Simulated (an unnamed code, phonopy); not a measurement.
# Grüneisen parameters and expansion of AlP (F-43m), part 3 of 3

Aim: how the vibrations of AlP shift with volume, and the expansion that follows.

Experimental results on record:
- heat capacity C_P per formula unit 42 J/mol/K and bulk modulus 86 GPa near room temperature (given in “High-Throughput Prediction of Finite-Temperature Properties using the Quasi-Harmonic Approximation”, 2016, arXiv:1603.06924)

unnamed code; DFT PBE, scalar-relativistic, plane waves, PAW.

So far. Step 8 (A cell at another volume, V/V0 0.985): The run ends at a pressure of 1.29 GPa. Step 9 (Phonons, V/V0 0.985): No mode is imaginary beyond numerical noise at the solved wavevectors. The highest zone-centre mode (no LO–TO term) moved by +1.8 % for a volume change of -1.5 %.

The database entry behind the starting cell differs from later determinations by our own check (0.1 to 0.3 % short, probably kX units), so it need not match the best structure at ambient conditions.

**10. A cell at another volume, V/V0 1.03**

Symmetry fixes every atom, so a single point at the scaled cell gives the energy and pressure of this member.

The cell differs from the one that the last finished run ended in (a 3.875 → 3.933 Å, b 3.875 → 3.933 Å, c 3.875 → 3.933 Å).

Input file input.yaml:

```yaml
crystal:
  lattice:
    - [0.0, 2.7811534778, 2.7811534778]
    - [2.7811534778, 0.0, 2.7811534778]
    - [2.7811534778, 2.7811534778, 0.0]
  atoms:
    - { symbol: Al, position: [0.0, 0.0, 0.0] }
    - { symbol: P, position: [0.25, 0.25, 0.25] }
kpoints:
  mp_grid: { grid: [8, 8, 8] }
hamiltonian:
  xc: pbe
scf:
  occupations: { method: fixed }
output:
  forces: true
  stress: true
  eigenvalues: true
```

The run is started by

```sh
$ dft run input.yaml --threads 2 --pin off --max-ram 5120MiB --backend cpu --events-out ev --progress --plain --runs-dir out
```

Numbers of over 12 decimals in the logs are rounded to 6 here.

The log of the run:

```text
[...]
Crystal: 2 atoms, lattice volume = 43.023 Å³
Basis set: ecut = 420 eV, 869 PW (Γ), exchange–correlation on 54×54×54 points (8 copies of the dense FFT grid, shifted against one another)
Bands: 8, of which v1, the nominal top of the filled ones, is band 4 counted from 1 (3 counted from 0)
Symmetry: 24 space group operations
[...]
k-points: 29 of 512 (time reversal used)
[...]
Free energy (F): -1294.434081 eV
[...]
Internal energy: -1294.434081 eV  (E = F + TS)
E sigma→0 (E₀):  -1294.434081 eV
Fermi energy:    4.522415 eV
[...]
--- Stress (GPa, compression-positive) ---
       -2.297602       0.000000      -0.000000
       -0.000000      -2.297602       0.000000
       -0.000000       0.000000      -2.297602
  P = ⅓ Tr σ = -2.2976 GPa (-22.976 kbar)
--- Band table (eV; the first three rows and the last of 29) ---
[...]
[key lines of the parts left out:]
SCF converged after 6 iterations
```

Elapsed: 1.1 s, on 2 threads of Intel Xeon Platinum 8375C at 2.90GHz (Ice Lake), shared host; peak memory 0.33 GiB; 1.7 s of CPU time.

The run ends at a pressure of -2.30 GPa.

**11. Phonons, V/V0 1.03**

Phonons at this volume give one point of F(V, T); meshes stay fixed along the series.

input.yaml, the sections that differ from step 10:

```yaml
output:
  eigenvalues: true
phonons:
  method: dfpt
  dielectric: true
  rigid_motions: translations
  qmesh: [4, 4, 4]
  temperatures: { t_max: 1000, t_step: 50 }
  qpath:
    path:
      - [[0.0, 0.0, 0.0], [-0.5, -0.5, 0.0], [-0.375, -0.375, 0.25]]
      - [[-0.375, 0.0, 0.375], [0.0, 0.0, 0.0], [0.0, 0.0, 0.5], [-0.5, -0.25, 0.25], [-0.5, -0.5, 0.0]]
    npoints: 10
# crystal, kpoints, hamiltonian, scf: as in step 10
```

The log of the run:

```text
[...]
Crystal: 2 atoms, lattice volume = 43.023 Å³
Basis set: ecut = 420 eV, 869 PW (Γ), exchange–correlation on 54×54×54 points (8 copies of the dense FFT grid, shifted against one another)
Bands: 8, of which v1, the nominal top of the filled ones, is band 4 counted from 1 (3 counted from 0)
Symmetry: 24 space group operations
k-points: 95 of 512 (irreducible under 4 space group operations, time reversal used)
[...]
optical modes at Γ + LO–TO along q̂ = [0.0000, 1.0000, 0.0000]:
      ω (cm⁻¹)  modes    IR ((D/Å)²/amu)
        411.59      2            16.4048
        468.06      1             8.2024
  optical modes at Γ + LO–TO along q̂ = [0.0000, 0.0000, 1.0000]:
      ω (cm⁻¹)  modes    IR ((D/Å)²/amu)
        411.59      2            16.4048
        468.06      1             8.2024
--- Phonons (arbitrary-q DFPT): 8 irreducible q on the 4×4×4 mesh ---
[...]
interpolated dispersion: 63 rows × 6 modes
[...]
[key lines of the parts left out:]
SCF converged after 7 iterations
Free energy (F): -1294.434081 eV
Fermi energy:    4.522405 eV
```

Elapsed: 1.9 min, on 2 threads; peak memory 0.75 GiB.

No mode is imaginary beyond numerical noise at the solved wavevectors. The highest zone-centre mode (no LO–TO term) moved by -3.5 % for a volume change of +3.0 %.

**12. Single point at a scaled cell, V/V0 0.97**

Symmetry fixes every atom, so a single point at the scaled cell gives the energy and pressure of this member.

input.yaml, the sections that differ from step 11:

```yaml
crystal:
  lattice:
    - [0.0, 2.7260665839, 2.7260665839]
    - [2.7260665839, 0.0, 2.7260665839]
    - [2.7260665839, 2.7260665839, 0.0]
  atoms:
    - { symbol: Al, position: [0.0, 0.0, 0.0] }
    - { symbol: P, position: [0.25, 0.25, 0.25] }
output:
  forces: true
  stress: true
  eigenvalues: true
# kpoints, hamiltonian, scf: as in step 11
# phonons: removed
```

The log of the run:

```text
[...]
Crystal: 2 atoms, lattice volume = 40.517 Å³
Basis set: ecut = 420 eV, 821 PW (Γ), exchange–correlation on 54×54×54 points (8 copies of the dense FFT grid, shifted against one another)
Bands: 8, of which v1, the nominal top of the filled ones, is band 4 counted from 1 (3 counted from 0)
Symmetry: 24 space group operations
[...]
k-points: 29 of 512 (time reversal used)
[...]
Free energy (F): -1294.433072 eV
[...]
Internal energy: -1294.433072 eV  (E = F + TS)
E sigma→0 (E₀):  -1294.433072 eV
Fermi energy:    5.086533 eV
[...]
--- Stress (GPa, compression-positive) ---
        2.683902      -0.000000      -0.000000
        0.000000       2.683902       0.000000
       -0.000000       0.000000       2.683902
  P = ⅓ Tr σ = 2.6839 GPa (26.839 kbar)
--- Band table (eV; the first three rows and the last of 29) ---
[...]
[key lines of the parts left out:]
SCF converged after 6 iterations
```

Elapsed: 1.4 s, on 2 threads; peak memory 0.33 GiB; 1.8 s of CPU time.

The run ends at a pressure of 2.68 GPa.

**13. Lattice dynamics at this volume, V/V0 0.97**

Phonons at this volume give one point of F(V, T); meshes stay fixed along the series.

input.yaml, the sections that differ from step 12:

```yaml
output:
  eigenvalues: true
phonons:
  method: dfpt
  dielectric: true
  rigid_motions: translations
  qmesh: [4, 4, 4]
  temperatures: { t_max: 1000, t_step: 50 }
  qpath:
    path:
      - [[0.0, 0.0, 0.0], [-0.5, -0.5, 0.0], [-0.375, -0.375, 0.25]]
      - [[-0.375, 0.0, 0.375], [0.0, 0.0, 0.0], [0.0, 0.0, 0.5], [-0.5, -0.25, 0.25], [-0.5, -0.5, 0.0]]
    npoints: 10
# crystal, kpoints, hamiltonian, scf: as in step 12
```

The log of the run:

```text
[...]
Crystal: 2 atoms, lattice volume = 40.517 Å³
Basis set: ecut = 420 eV, 821 PW (Γ), exchange–correlation on 54×54×54 points (8 copies of the dense FFT grid, shifted against one another)
Bands: 8, of which v1, the nominal top of the filled ones, is band 4 counted from 1 (3 counted from 0)
Symmetry: 24 space group operations
k-points: 95 of 512 (irreducible under 4 space group operations, time reversal used)
[...]
optical modes at Γ + LO–TO along q̂ = [0.0000, 1.0000, 0.0000]:
      ω (cm⁻¹)  modes    IR ((D/Å)²/amu)
        442.51      2            15.8722
        497.55      1             7.9361
  optical modes at Γ + LO–TO along q̂ = [0.0000, 0.0000, 1.0000]:
      ω (cm⁻¹)  modes    IR ((D/Å)²/amu)
        442.51      2            15.8722
        497.55      1             7.9361
--- Phonons (arbitrary-q DFPT): 8 irreducible q on the 4×4×4 mesh ---
[...]
interpolated dispersion: 63 rows × 6 modes
[...]
[key lines of the parts left out:]
SCF converged after 7 iterations
Free energy (F): -1294.433072 eV
Fermi energy:    5.086551 eV
```

Run time: 1.7 min. Hardware: 2 threads; peak memory 0.75 GiB.

LO-TO term included. The phonon branches at the labelled points (cm⁻¹):

```tsv
point	branch 1	branch 2	branch 3	branch 4	branch 5	branch 6
Γ	0	0	0	442	442	498
X	138	138	358	415	418	418
U	140	187	333	376	418	437
jump to K	140	187	333	376	418	437
Γ	0	0	0	442	442	498
L	102	102	338	407	430	430
W	172	192	328	361	421	435
X	138	138	358	415	418	418
```

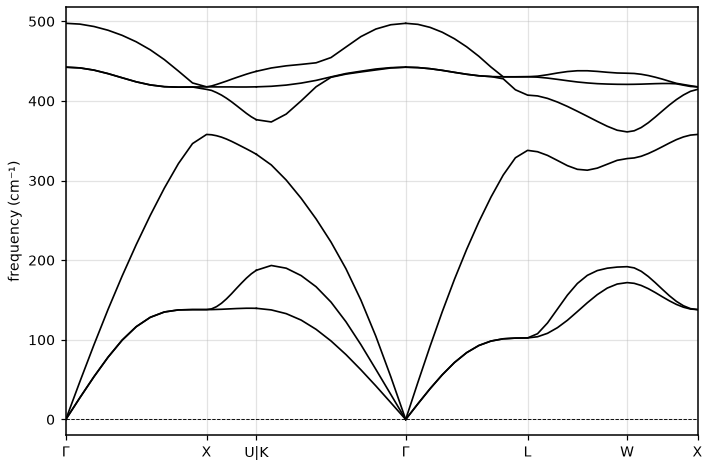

Phonon branches along the path.

No mode is imaginary beyond numerical noise at the solved wavevectors. The highest zone-centre mode (no LO–TO term) moved by +3.7 % for a volume change of -3.0 %.

**14. A cell at another volume, V/V0 1.05**

Symmetry fixes every atom, so a single point at the scaled cell gives the energy and pressure of this member.

The cell differs from the one that the last finished run ended in (a 3.855 → 3.958 Å, b 3.855 → 3.958 Å, c 3.855 → 3.958 Å).

input.yaml, the sections that differ from step 13:

```yaml
crystal:
  lattice:
    - [0.0, 2.7990392007, 2.7990392007]
    - [2.7990392007, 0.0, 2.7990392007]
    - [2.7990392007, 2.7990392007, 0.0]
  atoms:
    - { symbol: Al, position: [0.0, 0.0, 0.0] }
    - { symbol: P, position: [0.25, 0.25, 0.25] }
output:
  forces: true
  stress: true
  eigenvalues: true
  write_density: true
  write_potential: true
  elf: true
  volumetric_format: npy
# kpoints, hamiltonian, scf: as in step 13
# phonons: removed
```

The log of the run:

```text
[...]
Crystal: 2 atoms, lattice volume = 43.859 Å³
Basis set: ecut = 420 eV, 869 PW (Γ), exchange–correlation on 54×54×54 points (8 copies of the dense FFT grid, shifted against one another)
Bands: 8, of which v1, the nominal top of the filled ones, is band 4 counted from 1 (3 counted from 0)
Symmetry: 24 space group operations
[...]
k-points: 29 of 512 (time reversal used)
[...]
Free energy (F): -1294.418530 eV
[...]
Internal energy: -1294.418530 eV  (E = F + TS)
E sigma→0 (E₀):  -1294.418530 eV
Fermi energy:    4.348362 eV
[...]
--- Stress (GPa, compression-positive) ---
       -3.641850       0.000000       0.000000
        0.000000      -3.641850       0.000000
       -0.000000       0.000000      -3.641850
  P = ⅓ Tr σ = -3.6419 GPa (-36.419 kbar)
--- Band table (eV; the first three rows and the last of 29) ---
[...]
[key lines of the parts left out:]
SCF converged after 6 iterations
```

Wall time 1.6 s (2 threads); peak memory 0.35 GiB.

The run ends at a pressure of -3.64 GPa.

**15. Phonons, V/V0 1.05**

Phonons at this volume give one point of F(V, T); meshes stay fixed along the series.

input.yaml, the sections that differ from step 14:

```yaml
output:
  eigenvalues: true
phonons:
  method: dfpt
  dielectric: true
  rigid_motions: translations
  qmesh: [4, 4, 4]
  temperatures: { t_max: 1000, t_step: 50 }
  qpath:
    path:
      - [[0.0, 0.0, 0.0], [-0.5, -0.5, 0.0], [-0.375, -0.375, 0.25]]
      - [[-0.375, 0.0, 0.375], [0.0, 0.0, 0.0], [0.0, 0.0, 0.5], [-0.5, -0.25, 0.25], [-0.5, -0.5, 0.0]]
    npoints: 10
# crystal, kpoints, hamiltonian, scf: as in step 14
```

The log of the run:

```text
[...]
Crystal: 2 atoms, lattice volume = 43.859 Å³
Basis set: ecut = 420 eV, 869 PW (Γ), exchange–correlation on 54×54×54 points (8 copies of the dense FFT grid, shifted against one another)
Bands: 8, of which v1, the nominal top of the filled ones, is band 4 counted from 1 (3 counted from 0)
Symmetry: 24 space group operations
k-points: 95 of 512 (irreducible under 4 space group operations, time reversal used)
[...]
optical modes at Γ + LO–TO along q̂ = [0.0000, 1.0000, 0.0000]:
      ω (cm⁻¹)  modes    IR ((D/Å)²/amu)
        402.06      2            16.5849
        458.91      1             8.2924
  optical modes at Γ + LO–TO along q̂ = [0.0000, 0.0000, 1.0000]:
      ω (cm⁻¹)  modes    IR ((D/Å)²/amu)
        402.06      2            16.5849
        458.91      1             8.2924
--- Phonons (arbitrary-q DFPT): 8 irreducible q on the 4×4×4 mesh ---
[...]
interpolated dispersion: 63 rows × 6 modes
[...]
[key lines of the parts left out:]
SCF converged after 7 iterations
Free energy (F): -1294.418530 eV
Fermi energy:    4.348351 eV
```

Elapsed: 1.9 min, on 2 threads; peak memory 0.76 GiB.

No mode is imaginary beyond numerical noise at the solved wavevectors. The highest zone-centre mode (no LO–TO term) moved by -5.8 % for a volume change of +5.0 %.

**16. How the modes move with volume**

This step: DFT PBE, scalar-relativistic, plane waves, PAW (phonopy 4.10.0).

Numbers from this step:

```yaml
share_of_modes_with_a_negative_grueneisen_parameter: 0.33
```

Mean Grüneisen, by row:

```tsv
T (K)	heat-capacity-weighted mean	root mean square
50	-0.525	0.754
100	-0.089	0.89
200	0.405	1.059
300	0.532	1.101
500	0.601	1.123
800	0.624	1.131
```

Table of mean mode Grueneisen parameter by wavenumber:

```tsv
wavenumber (cm⁻¹)	mean mode Grueneisen parameter
8	-
40	-0.416
56	-0.145
88	-0.435
120	-0.786
152	-0.649
168	-0.392
200	0.262
233	0.956
249	0.948
281	0.913
313	0.941
329	1.07
361	1.25
393	1.52
425	1.33
441	1.07
473	1.02
```

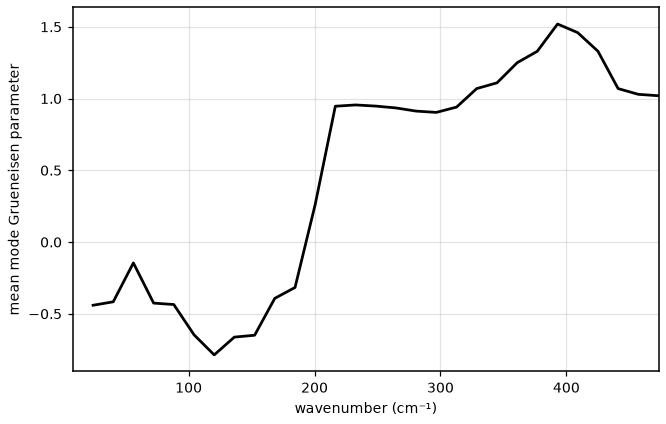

Mean mode Grueneisen parameter against wavenumber.

Volume series, by row:

```tsv
V/V0	V (Å³/atom)	pressure (GPa)	E - E0 (meV/atom)	gap (eV)	zero-point energy (meV/atom)	lowest on the path (cm⁻¹)	highest at Gamma without the LO-TO term (cm⁻¹)
0.97	20.26	2.684	5.115	1.573	56.83	0	442.5
0.985	20.57	1.29	1.246	1.603	55.99	0	434.4
1	20.89	0	0	1.632	55.16	0	426.6
1.015	21.2	-1.194	1.183	1.66	54.34	0	419
1.03	21.51	-2.298	4.61	1.686	53.53	0	411.6
1.05	21.93	-3.642	12.39	1.72	52.47	0	402.1
```

Optical frequency at Gamma without the LO-TO term, mode 4 against V/V0:

```tsv
V/V0	optical frequency at Gamma without the LO-TO term, mode 4 (cm⁻¹)
0.9700	443
0.9850	434
1.0000	427
1.0150	419
1.0300	412
1.0500	402
```

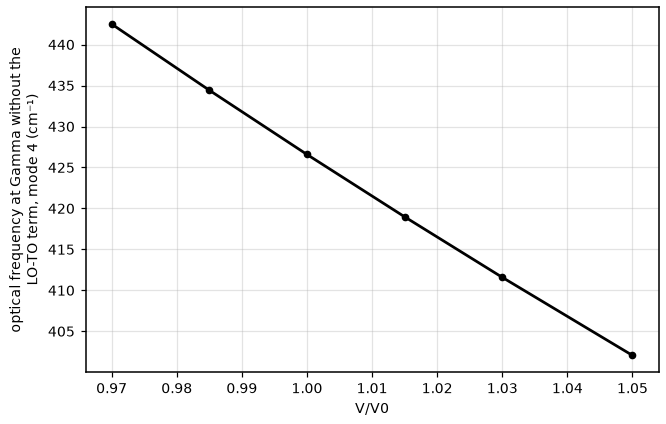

Optical frequency at Gamma without the LO-TO term, mode 4 against V/V0.

Grüneisen at points, by row:

```tsv
point	branch	frequency (cm⁻¹)	mode Grüneisen parameter
Γ	4	426.6	1.21
Γ	6	482.4	1.02
X	1	144.9	-1.42
X	3	346.3	1.1
X	4	397	1.7
X	6	403.1	0.93
U	1	145.2	-1.15
U	2	190.5	-0.45
U	3	321.7	1.16
U	4	363.5	1.16
U	5	397.7	1.64
U	6	417.8	1.51
K	1	145.2	-1.15
K	2	190.5	-0.45
K	3	321.7	1.16
K	4	363.5	1.16
K	5	397.7	1.64
K	6	417.8	1.51
L	1	107.4	-1.39
L	3	333.3	0.49
L	4	389.6	1.47
L	5	412.2	1.44
W	1	175.1	-0.52
W	2	195.3	-0.51
W	3	315.9	1.21
W	4	349.5	1.08
W	5	400.1	1.69
W	6	414.9	1.56
```

**17. Free-energy fit**

This step gave:

```
volume expansion coefficient at 300 K : 11.4 1e-6/K
isothermal bulk modulus at 300 K      : 79.71 GPa
C_P at 300 K                          : 20.83 J/mol-atom/K
Grüneisen parameter at 300 K          : 0.553
```

Table of energy (each curve on its own zero) by volume; values in meV/atom:

```tsv
volume (Å³/atom)	static	F at 0 K	F at 300 K	F at 900 K
20.259	5.11	7.22	7.66	11.0
20.572	1.25	2.51	2.83	4.98
20.885	0	0.44	0.6	1.47
21.198	1.18	0.8	0.77	0.28
21.512	4.61	3.42	3.16	1.23
21.929	12.4	10.1	9.52	5.59
```

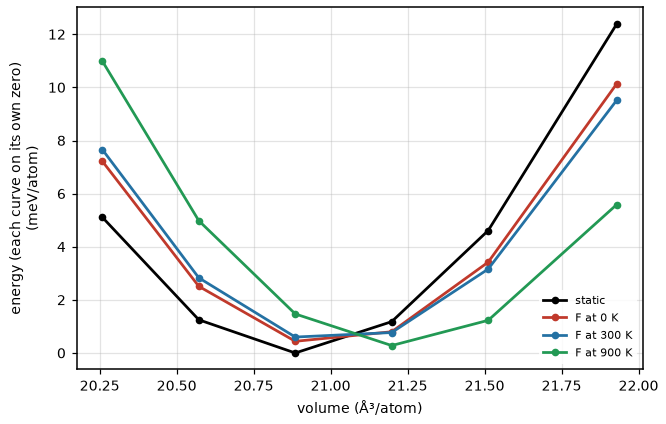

Energy (each curve on its own zero), plotted against volume.

Phonopy-qha, vinet fit of F(V) at each temperature; no electronic free energy. Qha vinet, by row:

```tsv
T (K)	fitted volume (Å³/atom)	alpha_V (1e-6/K)	B_T (GPa)	C_P (J/mol-atom/K)	Grueneisen
100	20.99	-0.33	81.19	8.534	-0.03964
150	20.99	3.58	80.91	13.55	0.2693
200	21	7.13	80.54	17.07	0.4255
250	21.01	9.66	80.14	19.35	0.5067
300	21.02	11.4	79.71	20.83	0.5532
350	21.03	12.63	79.26	21.83	0.5824
400	21.04	13.54	78.81	22.53	0.6022
450	21.06	14.23	78.36	23.04	0.6165
500	21.07	14.78	77.91	23.41	0.6273
550	21.09	15.24	77.45	23.7	0.6358
600	21.11	15.63	76.99	23.93	0.6429
650	21.12	15.96	76.53	24.12	0.6488
700	21.14	16.27	76.07	24.27	0.654
750	21.16	16.54	75.61	24.4	0.6587
800	21.18	16.8	75.16	24.5	0.6629
850	21.19	17.04	74.7	24.6	0.6667
```

Volume expansion coefficient, phonopy-qha, Vinet against temperature:

```tsv
temperature (K)	volume expansion coefficient, phonopy-qha, Vinet (1e-6/K)
75	-1.38
125	1.52
200	7.13
250	9.66
325	12.1
375	13.1
450	14.2
500	14.8
575	15.4
625	15.8
700	16.3
750	16.5
825	16.9
875	17.1
```

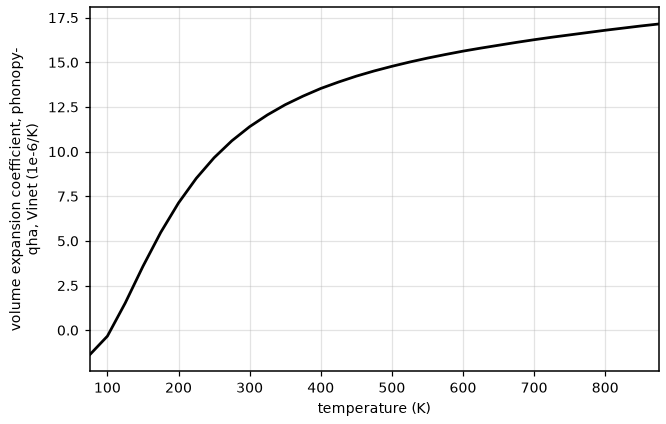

Volume expansion coefficient, phonopy-qha, Vinet against temperature.

The fit gives a volume expansion of 11.4 × 10⁻⁶/K at 300 K.

**18. Outcome**

- volume expansion coefficient at 300 K: 11.4 1e-6/K
- isothermal bulk modulus at 300 K: 79.71 GPa
- C_P at 300 K: 20.83 J/mol-atom/K
- Grüneisen parameter at 300 K: 0.553
- mean mode Grüneisen parameter at 300 K: 0.532

**Reading.** Near room temperature AlP expands by 11.4 × 10⁻⁶/K in volume by PBE, with C_P = 20.8 J/(mol K) per mole of atoms and B_T = 79.7 GPa. At low temperature the volume shrinks on warming, because modes with negative Grüneisen parameters outweigh the rest; the coefficient turns positive near 100 K. C_P at room temperature is 84 % of the classical 3R an atom, so the stiffest modes are still partly frozen out. A measured bulk modulus near room temperature is 86 GPa (arXiv:1603.06924); the calculated 79.7 GPa differs by -7 %. The table does not say whether its value is isothermal or adiabatic. A measured heat capacity per formula unit near room temperature is 42 J/mol/K (arXiv:1603.06924); the calculated 41.7 J/mol/K differs by -1 %. The heat-capacity-weighted Grüneisen parameter goes from -0.525 at 50 K to 0.624 at 800 K; 33 % of the modes stiffen on expansion. Weighting γ by the density of states and each mode's heat capacity at 300 K, the lowest third of the frequency range (cuts at 160 and 320 cm⁻¹) pulls the cell inward, while the rest pushes it outward. Among the labelled points γ is largest for branch 4 at X (397 cm⁻¹, 1.7) and most negative for branch 1 at X (145 cm⁻¹, -1.4). The log warns that the k-mesh is coarse for the response calculation and asks for a check on a denser one. The interpolation has no quadrupole term, so branches near the zone centre are less sure, since this crystal has sites that are not centres of inversion.

[Logs are printed without paths, hosts, clocks, repeated set-up lines and the standing remarks that a program may print on its own settings, such as how far it seeks lower states.]

[Hosts, paths, dates, database ids (printed as entryN), source tags and the programs' standing remarks are cut or masked in the printed files.]

[A step with changed settings may run another functional than the one named; its input shows which.]

[Of the runs on displaced cells, only some may be shown.]
